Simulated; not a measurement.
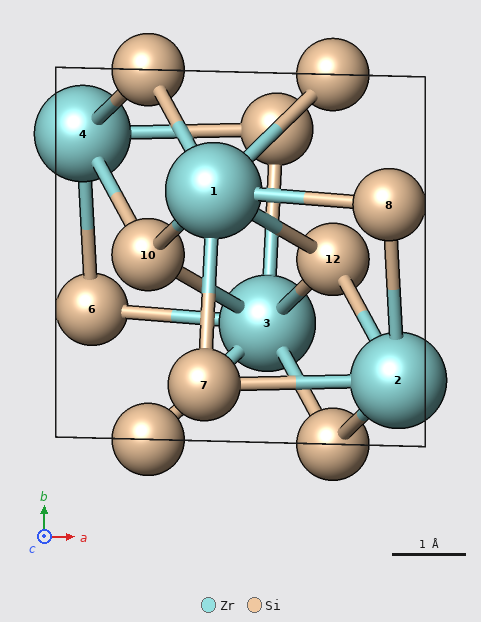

Figure 1. The input geometry (ball-and-stick view of the cell of the calculation, along the c axis; atoms are numbered from 1 in the order of the input). An atom can appear more than once, as a periodic image.

**ZrSi₂: geometry relaxation (part 1 of 2)**

- system: ZrSi₂ (Cmcm, 12 atoms in the cell)
- method: DFT PBEsol, scalar-relativistic, plane waves, PAW, no spin polarisation

The structure derives from an entry of the Crystallography Open Database. It belongs to a series of runs on one base structure; here: 0 of 8 Si sites taken by Ge, cell and atoms relaxed. Figures and captions count atoms from 1; the log counts them from 0 in places.

**Input file**
```yaml
crystal:
  lattice:
    - [-3.674258552, 0.0, 3.656765575]
    - [-3.674258552, 0.0, -3.656765575]
    - [-1.837129276, -7.2829450204, 0.0]
  atoms:
    - { symbol: Zr, position: [0.427358699, 0.677358699, 0.7905652041] }
    - { symbol: Zr, position: [0.927358699, 0.177358699, 0.7905652041] }
    - { symbol: Zr, position: [0.572641301, 0.322641301, 0.2094347959] }
    - { symbol: Zr, position: [0.072641301, 0.822641301, 0.2094347959] }
    - { symbol: Si, position: [0.5980207483, 0.8480207483, 0.1079170068] }
    - { symbol: Si, position: [0.0980207483, 0.3480207483, 0.1079170068] }
    - { symbol: Si, position: [0.4019792517, 0.1519792517, 0.8920829932] }
    - { symbol: Si, position: [0.9019792517, 0.6519792517, 0.8920829932] }
    - { symbol: Si, position: [0.7498841051, 0.9998841051, 0.5004635797] }
    - { symbol: Si, position: [0.2498841051, 0.4998841051, 0.5004635797] }
    - { symbol: Si, position: [0.2501158949, 0.0001158949, 0.4995364203] }
    - { symbol: Si, position: [0.7501158949, 0.5001158949, 0.4995364203] }
basis:
  ecutwfc: 420
kpoints:
  mp_grid: { grid: [8, 8, 6] }
hamiltonian:
  xc: pbesol
scf:
  occupations: { method: gaussian, width: 0.1 }
output:
  forces: true
  stress: true
  eigenvalues: true
relax:
  adjacent_minimum: "off"
  f_tol: 0.015
  max_steps: 60
  cell: { stress_tol: 0.15 }
```

Hardware: 2 threads of Arm Neoverse V2, 24 GiB of memory available, shared host.

Launched with:
```bash
dft run input.yaml --threads 2 --pin off --max-ram 5120MiB --backend cpu --events-out ev --progress --plain --runs-dir out
```

**What the program printed**
```
Engine: dft, aarch64-unknown-linux-gnu
Pseudopotentials: kind: paw
Pseudopotential: Zr, paw, valence charge 12, recommended cutoff 420 eV (normal), Zr.paw
Pseudopotential: Si, paw, valence charge 4, recommended cutoff 420 eV (normal), Si.paw
Functional definition: PBEsol
  exchange = pbesol_x
  correlation = pbesol_c
Crystal: 12 atoms, lattice volume = 195.706 Å³
Basis set: ecut = 420 eV, 3843 PW (Γ), exchange–correlation on 72×72×108 points (8 copies of the dense FFT grid, shifted against one another)
Bands: 52, of which v1, the nominal top of the filled ones, is band 40 counted from 1 (39 counted from 0)
Symmetry: 8 space group operations
Space group: Cmcm (ITA 63), of the structure as read, at distance tolerance 5.8e-5 Å
k-points: 114 of 384
Non-local potential: Zr, projectors of the file, l = 0: 3, l = 1: 2, l = 2: 2, l = 3: 2
Non-local potential: Si, projectors of the file, l = 0: 2, l = 1: 2, l = 2: 2
PAW form: soft (Blöchl's): semilocal exchange-correlation on the pseudo side does not see the compensation charge
PAW frozen core: Zr, regenerated for the run's functional, and the local potential with it (the file was generated under x = pbe(κ = 0.804, μ = 0.2195149727645171), c = pbe(β = 0.06672455060314922))
PAW frozen core: Si, regenerated for the run's functional, and the local potential with it (the file was generated under x = pbe(κ = 0.804, μ = 0.2195149727645171), c = pbe(β = 0.06672455060314922))
PAW one-centre angular grid: Zr, 590 points (default); XC on 64 Gauss nodes
PAW one-centre angular grid: Si, 110 points (default); XC on 64 Gauss nodes
Initial density: superposition of atomic densities (neutral atoms: chi_scale 0, normalization atom), corrected by the library's trained network
Initial wavefunctions: pseudopotential atomic-orbital guess
Functional: x = pbesol(κ = 0.804, μ = 0.12345679012345678), c = pbesol(β = 0.046)
SCF iter   1: F=—  HF=-21495.622655 eV  |F-HF|=—  |Δ(HF+E_count)|=         —  Δρ=4.07e-3  dr2=7.27e-2  ethr=1.77e-3  ⟨swp⟩=7.1  Hψ=26794  notcnv=0
preconditioner: auto → Kerker (q_TF=auto, 2.350 Å⁻¹)  [metal: Δε(μ)=0.007 eV  Ē_g=6.685 eV  σ=0.100 eV  W_gap=0.04  n_scr=38 (ndim 8)  ℏωp=18.4 eV  f_vac=0.000  D(μ)=2.97/eV (n_scr^D=14)]
SCF iter   2: F=—  HF=-21495.613174 eV  |F-HF|=—  |Δ(HF+E_count)|=   9.48e-3  Δρ=2.08e-3  dr2=1.72e-2  ethr=9.09e-5  ⟨swp⟩=1.6  Hψ=7091  notcnv=0
SCF iter   3: F=—  HF=-21495.610789 eV  |F-HF|=—  |Δ(HF+E_count)|=   2.39e-3  Δρ=4.33e-4  dr2=7.53e-4  ethr=2.15e-5  ⟨swp⟩=2.0  Hψ=6975  notcnv=0
SCF iter   4: F=—  HF=-21495.610658 eV  |F-HF|=—  |Δ(HF+E_count)|=   1.30e-4  Δρ=8.30e-5  dr2=2.85e-5  ethr=9.41e-7  ⟨swp⟩=2.1  Hψ=7593  notcnv=0
SCF iter   5: F=—  HF=-21495.610777 eV  |F-HF|=—  |Δ(HF+E_count)|=   1.19e-4  Δρ=2.12e-5  dr2=1.07e-6  ethr=3.57e-8  ⟨swp⟩=2.0  Hψ=9600  notcnv=0
SCF iter   6: F=-21495.610777 eV  HF=-21495.610777 eV  |F-HF|=1.13e-8  |Δ(HF+E_count)|=   1.77e-7  Δρ=3.05e-6  dr2=2.47e-8  ethr=1.25e-10  ⟨swp⟩=11.2  Hψ=27138  notcnv=0
SCF 1 converged in 6 iterations: F = -21495.610777 eV  dr2 = 2.47e-8
  greatest PAW one-centre occupation: 0.996 electrons in one spin orbital (limit 2), on the Zr atom at site 3 (counted from 0), in its partial waves of l = 0
relax step   1: F+E_penalty+E_count = -21495.61077713 eV  Δ(F+E_penalty+E_count) = +0.000e0 eV  max|allowed force component| = 2.465e-2 eV/Å  Δτ_max = 0.0000 Å  P = -0.005 GPa  Ω = 195.706 Å³  (6 SCF iters, dr2 threshold 1.00e-7 eV, accepted)
Crystal: 12 atoms, lattice volume = 195.484 Å³
Basis set: ecut = 420 eV, 3827 PW (Γ), exchange–correlation on 72×72×108 points (8 copies of the dense FFT grid, shifted against one another)
Initial density: handed on by an earlier stage of this run
Initial wavefunctions: those handed on with the density
iter 1 solved again at ethr=4.49e-6 eV; its pass at ethr=3.10e-3 eV (dr2=3.59e-3 eV) is discarded
SCF iter   1: F=—  HF=-21495.610946 eV  |F-HF|=—  |Δ(HF+E_count)|=         —  Δρ=6.15e-4  dr2=3.71e-3  ethr=4.49e-6  ⟨swp⟩=2.8  Hψ=26610  notcnv=0
preconditioner: auto → Kerker (q_TF=auto, 2.351 Å⁻¹)  [metal: Δε(μ)=0.003 eV  Ē_g=6.712 eV  σ=0.100 eV  W_gap=0.01  n_scr=38 (ndim 8)  ℏωp=18.4 eV  f_vac=0.000  D(μ)=2.81/eV (n_scr^D=10)]
SCF iter   2: F=—  HF=-21495.610506 eV  |F-HF|=—  |Δ(HF+E_count)|=   4.39e-4  Δρ=3.46e-4  dr2=1.25e-3  ethr=4.49e-6  ⟨swp⟩=1.0  Hψ=5933  notcnv=0
SCF iter   3: F=—  HF=-21495.610265 eV  |F-HF|=—  |Δ(HF+E_count)|=   2.42e-4  Δρ=6.02e-5  dr2=3.26e-5  ethr=1.56e-6  ⟨swp⟩=2.0  Hψ=7025  notcnv=0
SCF iter   4: F=—  HF=-21495.610386 eV  |F-HF|=—  |Δ(HF+E_count)|=   1.22e-4  Δρ=2.20e-5  dr2=1.20e-6  ethr=4.08e-8  ⟨swp⟩=2.0  Hψ=7718  notcnv=0
SCF iter   5: F=-21495.610386 eV  HF=-21495.610386 eV  |F-HF|=1.48e-8  |Δ(HF+E_count)|=   2.20e-7  Δρ=3.33e-6  dr2=3.03e-8  ethr=1.83e-10  ⟨swp⟩=7.2  Hψ=24030  notcnv=0
SCF 2 converged in 5 iterations: F = -21495.610386 eV  dr2 = 3.03e-8
relax step   2: F+E_penalty+E_count = -21495.61038611 eV  Δ(F+E_penalty+E_count) = +3.910e-4 eV  max|allowed force component| = 4.318e-2 eV/Å  Δτ_max = 0.0041 Å  P = +0.073 GPa  Ω = 195.484 Å³  energy of the carried Pulay correction = +4.430e-5 eV  (5 SCF iters, dr2 threshold 1.47e-7 eV, rejected (line search))
Crystal: 12 atoms, lattice volume = 195.627 Å³
Basis set: ecut = 420 eV, 3847 PW (Γ), exchange–correlation on 72×72×108 points (8 copies of the dense FFT grid, shifted against one another)
iter 1 solved again at ethr=1.97e-6 eV; its pass at ethr=3.10e-3 eV (dr2=1.58e-3 eV) is discarded
SCF iter   1: F=—  HF=-21495.611484 eV  |F-HF|=—  |Δ(HF+E_count)|=         —  Δρ=3.83e-4  dr2=1.62e-3  ethr=1.97e-6  ⟨swp⟩=2.9  Hψ=25327  notcnv=0
preconditioner: auto → Kerker (q_TF=auto, 2.351 Å⁻¹)  [metal: Δε(μ)=0.010 eV  Ē_g=6.712 eV  σ=0.100 eV  W_gap=0.05  n_scr=38 (ndim 8)  ℏωp=18.4 eV  f_vac=0.000  D(μ)=2.99/eV (n_scr^D=14)]
SCF iter   2: F=—  HF=-21495.611299 eV  |F-HF|=—  |Δ(HF+E_count)|=   1.84e-4  Δρ=2.19e-4  dr2=5.64e-4  ethr=1.97e-6  ⟨swp⟩=1.0  Hψ=5933  notcnv=0
SCF iter   3: F=—  HF=-21495.611192 eV  |F-HF|=—  |Δ(HF+E_count)|=   1.07e-4  Δρ=3.69e-5  dr2=1.12e-5  ethr=7.05e-7  ⟨swp⟩=2.0  Hψ=7185  notcnv=0
SCF iter   4: F=—  HF=-21495.611156 eV  |F-HF|=—  |Δ(HF+E_count)|=   3.60e-5  Δρ=1.37e-5  dr2=4.57e-7  ethr=1.40e-8  ⟨swp⟩=2.0  Hψ=7916  notcnv=0
SCF iter   5: F=—  HF=-21495.611314 eV  |F-HF|=—  |Δ(HF+E_count)|=   1.57e-4  Δρ=2.15e-6  dr2=1.31e-8  ethr=5.72e-10  ⟨swp⟩=2.1  Hψ=8231  notcnv=0
SCF iter   6: F=-21495.611314 eV  HF=-21495.611314 eV  |F-HF|=5.28e-10  |Δ(HF+E_count)|=   3.50e-9  Δρ=5.17e-7  dr2=9.46e-10  ethr=1.35e-12  ⟨swp⟩=6.1  Hψ=23580  notcnv=0
SCF 3 converged in 6 iterations: F = -21495.611314 eV  dr2 = 9.46e-10
relax step   3: F+E_penalty+E_count = -21495.61131361 eV  Δ(F+E_penalty+E_count) = -5.365e-4 eV  max|allowed force component| = 1.439e-2 eV/Å  Δτ_max = 0.0021 Å  P = +0.015 GPa  Ω = 195.627 Å³  energy of the carried Pulay correction = +1.583e-5 eV  (6 SCF iters, accepted)
Initial wavefunctions: pseudopotential atomic-orbital guess (no wavefunctions were taken with the density)
iter 1 solved again at ethr=1.99e-7 eV; its pass at ethr=3.10e-3 eV (dr2=1.59e-4 eV) is discarded
SCF iter   1: F=—  HF=-21495.611172 eV  |F-HF|=—  |Δ(HF+E_count)|=         —  Δρ=3.69e-6  dr2=3.19e-9  ethr=1.99e-7  ⟨swp⟩=3.1  Hψ=43202  notcnv=0
eigensolver tolerance schedule: the retry pair's looser diagonalisation over-reported the residual by 49835.62 of it (diagonalisation noise at an unbounded share of the residual, at the tolerance the schedule requests for it); recorded, not acted on — ethr = c·dr2/N_el stays at c = 1.0e-1
preconditioner: auto → Kerker (q_TF=auto, 2.351 Å⁻¹)  [metal: Δε(μ)=0.006 eV  Ē_g=6.711 eV  σ=0.100 eV  W_gap=0.03  n_scr=38 (ndim 8)  ℏωp=18.4 eV  f_vac=0.000  D(μ)=2.97/eV (n_scr^D=14)]
SCF iter   2: F=—  HF=-21495.611293 eV  |F-HF|=—  |Δ(HF+E_count)|=   1.21e-4  Δρ=1.85e-6  dr2=1.28e-9  ethr=3.99e-12  ⟨swp⟩=3.2  Hψ=13393  notcnv=0
SCF iter   3: F=-21495.611293 eV  HF=-21495.611293 eV  |F-HF|=1.27e-10  |Δ(HF+E_count)|=  3.02e-10  Δρ=9.89e-7  dr2=4.90e-10  ethr=1.35e-12  ⟨swp⟩=6.9  Hψ=20030  notcnv=0
SCF 4 converged in 3 iterations: F = -21495.611293 eV  dr2 = 4.90e-10
relax step   4: F+E_penalty+E_count = -21495.61129283 eV  Δ(F+E_penalty+E_count) = +2.078e-5 eV  max|allowed force component| = 1.439e-2 eV/Å  Δτ_max = 0.0000 Å  P = +0.015 GPa  Ω = 195.627 Å³  stress off target by 2.68e-2 GPa  SCF on the basis re-selected at this cell (its energy is not comparable with the rows above)  (3 SCF iters)
```

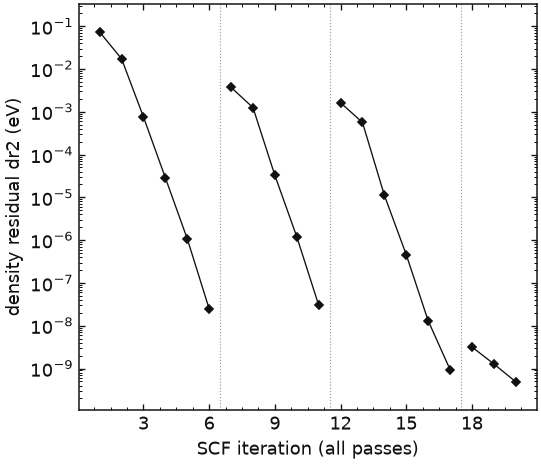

Figure 2. Convergence of the self-consistent field: density residual dr2 against the SCF iteration. The dotted lines part the SCF passes of the relaxation: geometry steps, rejected trials and re-solves on a re-selected basis. The passes take 6, 5, 6 and 3 iterations.

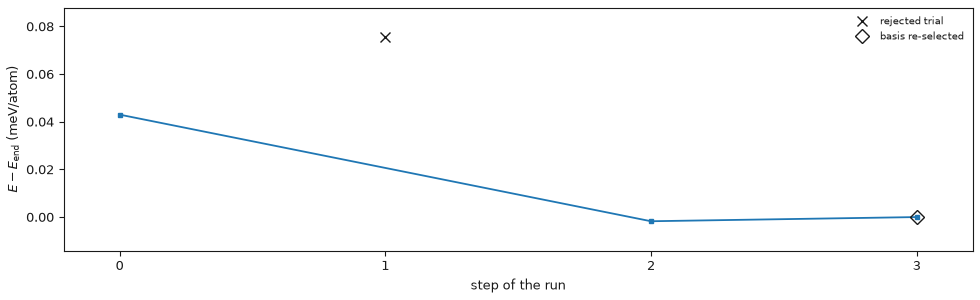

Figure 3. Progress of the relaxation, step by step (the first geometry is step 0 here and step 1 in the log). The energy falls by next to nothing (0.0 meV per atom) in 2 geometry steps. Largest force component: 0.025 eV/Å at the start, 0.014 eV/Å at the end. Pressure: −0.01 GPa at the start and 0.01 GPa at the end. The line search rejected the trial step at point 1 (counted from 0) and went back. No atom moves by more than 0.005 Å relative to the cell. A last SCF at the same geometry on a re-selected plane-wave basis shifts the energy by +0.0 meV per atom.

```
basis re-selected at this cell: Δ(F+E_penalty+E_count) = +2.078e-5 eV, ΔP = -0.000 GPa vs the last step (what re-selecting the basis moved, of the pressure what is left beyond the Pulay correction that the steps carried, after the strain that the cell walked since its last selection, with what the two solves' SCF thresholds leave and, on support functions, any second-order correction that the steps lacked; it is no measure of the basis error at this ecutwfc). This SCF's stress stands 2.68e-2 GPa from its target on what of the cell is left free (relax.cell.stress_tol is 1.50e-1 GPa) and its largest allowed force component is 1.44e-2 eV/Å (relax.f_tol is 1.50e-2 eV/Å): within both
SCF converged after 3 iterations
Free energy (F): -21495.611293 eV
Harris-Foulkes:  -21495.611293 eV  (|F-HF|=1.27e-10)
Internal energy: -21495.596430 eV  (E = F + TS)
E sigma→0 (E₀):  -21495.603861 eV
Entropy (-TS):   -0.014863 eV (-1.239 meV/atom)
Fermi energy:    12.983536 eV
--- Per-component energies (eV) ---
  E_band       = -222.072169
  E_kinetic    = 1679.039107
  E_local      = -3015.006242  (includes V_loc(G=0)·N_el)
  E_nonlocal   = 530.794068
  E_hartree    = 1042.325597
  E_xc         = -1094.494756
  E_vxc        = -1156.143364  (∫ρ·V_xc dr)
  E_paw        = -15591.332598  (= ΣΔE_a)
  E_vpaw       = -345.407172  (= ΣTr[D̂ρ^β])
  E_aug_tail   = 0.000142  (compensation charges beyond the density's cutoff)
  E_ewald      = -5047.837115
  E_core_change = 0.915367  (= ΣΔE_core)
  E_smearing   = -0.014863  (= −TS)
  E_closure    = 0.000000  (closes the sum)
  Σ components = -21495.611293   (vs F -21495.611293, Δ=0.00e0)
```

Cost: the PBEsol cell relaxation behind this (12 atoms in its input) needed 2.1 min (wall time) on 2 threads of Arm Neoverse V2. The machine was shared with other jobs. The program was a development build.
